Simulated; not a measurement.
## A point defect in Ga2O3: an electron-density study

Supercell: a = 7.31 Å, b = 7.31 Å, c = 7.31 Å, α = 86.29°, β = 86.29°, γ = 86.29°.

All numbers below come from DFT PBE, scalar-relativistic, plane waves, PAW.

Core electrons are frozen (PAW), so the maps are meaningful between the atoms, not at the nuclei.

### 1. The defect

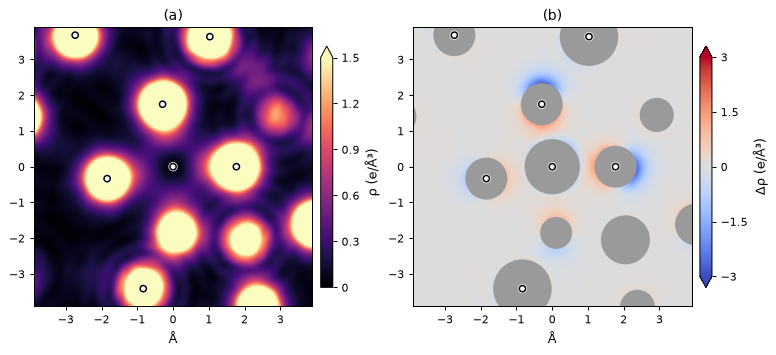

A point defect in Ga2O3, in a 40-site supercell (relaxed): (a) valence pseudo-density and (b) its difference from the perfect crystal, on a plane through the defect site (centre) and two of its neighbours; periodic copies of the defect may show near the edges. Circles mark nuclei; grey discs cover the cores in (b).

Host space group R-3c; k mesh 3×3×3, Gaussian smearing of 0.05 eV; spin-polarised. The host cell comes from a database of computed structures, not from a measurement. Periodic copies of the defect are only 7.3 Å apart, so its states may overlap. The defect started at one place with small seeded moments; other sites and spin states weren't tried.

Which defect is it: a gallium vacancy, Si on a gallium site or interstitial Li?

Si on a gallium site: the site holds an atom whose density differs from that of its host twins. Counted by group (filled d shells left out), the cell holds 1 valence electron more than the perfect one, and no moment. The electron count is odd, yet no moment remains: both spins share partly filled bands (by smearing, or filled at some k-points only), which isn't shown to be the ground state.

### 2. States near the Fermi level

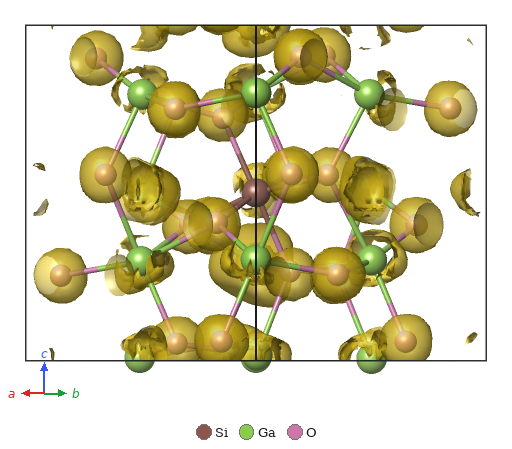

Si on a gallium site in Ga2O3 (40-site supercell, relaxed). Density of the Kohn–Sham states between −0.25 and +0.25 eV from the Fermi level, scaled to one electron: yellow surface at 0.006 1/Å³, in the supercell (defect at the centre) seen along [110].

Is this a localised defect state, and where does it sit?

The state is spread over much of the cell: about 15 % lies on the seven atoms within 1.9 Å of the site, out of 40.
- Shares are sums over atomic cells sized by the Bader volumes.
- Projected on a minimal set of atomic orbitals, a measure other than the cells, its character is Ga 4s (35 %), O 2s (25 %) and O 2p (25 %).
- The window holds 1.0 one-electron states a cell.
- The perfect supercell's gap on this k mesh is 2.8 eV (semilocal functionals narrow gaps, and a coarse mesh can miss the band edges).
- The defect cell has no gap at its Fermi level, and these states belong to a host band.

### 3. Changing the charge

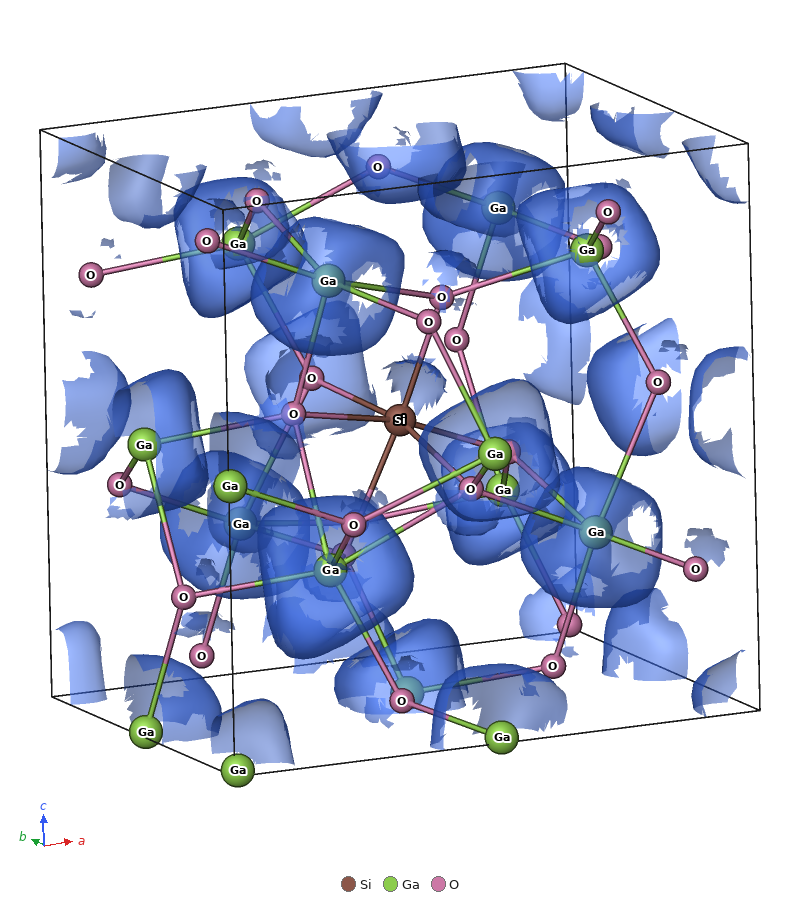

Si on a gallium site in Ga2O3 (40-site supercell, charge +1 at the neutral defect's positions). Change of density from the neutral defect, for each electron removed, positive where density is lost: blue surfaces at +0.005, none at −0.005 1/Å³, in the supercell (defect at the centre) seen slightly off an axis (the regions close to the nuclei are left out). Cores are masked to 0.8 Å (Si), 0.8 Å (Ga) and 0.6 Å (O).

Host space group R-3c; k mesh 3×3×3, Gaussian smearing of 0.05 eV; spin-polarised; the charge is compensated by a uniform background, with no correction for the cell's size. The host cell comes from a database of computed structures, not from a measurement. Periodic copies of the defect are only 7.3 Å apart, so its states may overlap. The defect started at one place with small seeded moments; other sites and spin states weren't tried.

Does the defect hold the charge?

The map is the change of the whole density, so it holds the host's screening as well as the carrier: under 10 % of it stands above the even share that like atoms far from the site hold, and about 15 % lies on the seven atoms within 1.9 Å of the site, out of 40. Shares are sums over atomic cells sized by the Bader volumes. Neither charge state keeps a moment in this calculation; in the one with an odd electron count both spins share partly filled bands, which isn't shown to be the ground state. The neutral cell has no gap at its Fermi level: its highest electrons sit in a partly filled band, so moments needn't be whole; PBE's narrow gaps, its spreading of carriers and the small cell can add to this.

Run times: 3 min (neutral defect), 5.2 s (perfect supercell), 120 s (state densities) and 3.4 min (charged defect), on 4 threads of Intel(R) Xeon(R) Platinum 8488C (Sapphire Rapids), with other jobs on the host.
